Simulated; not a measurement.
# The band structure of CdF₂

A single layer of CdF₂ with a square cell, 1.9 Å from its lowest to its highest nuclei, a = 3.862 Å in the plane. The plot shows bands calculated with the PBE functional (a plane-wave cutoff of 420 eV and 7 × 7 × 1 k-points). Zero is the top of the valence band.

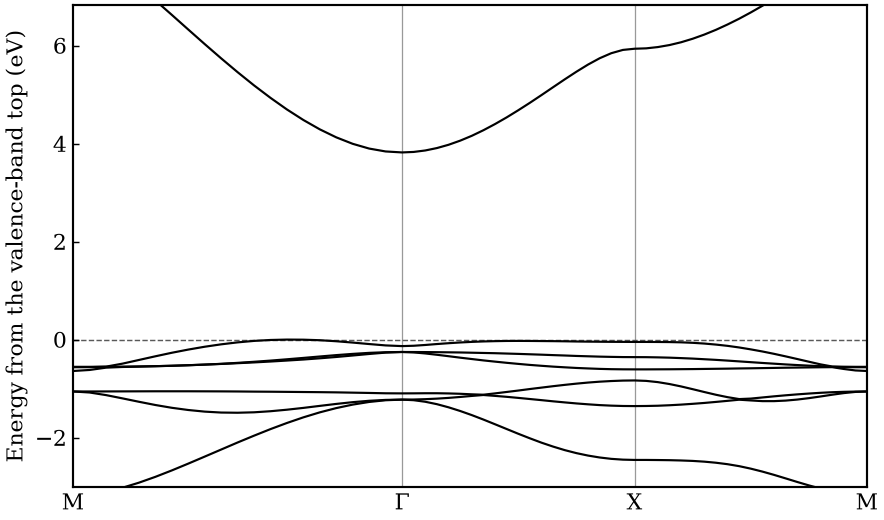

**Where on the path is the highest filled state?** Between Γ and M (about 35 % of the way from Γ).

**Where does the lowest empty state lie?** At Γ.

**Is the gap on this path direct, and how large is it?** Indirect, 3.82 eV; the smallest vertical gap is 3.95 eV.

PBE as a rule gives too small a gap, so the measured one is probably larger. Spin–orbit coupling isn't included.

Run time: 1.8 s on 4 threads of AMD EPYC 9R45 (Zen 5), shared host (SCF and bands, PBE, CdF2, 3 atoms, k-mesh 7×7×1, cutoff 420 eV).
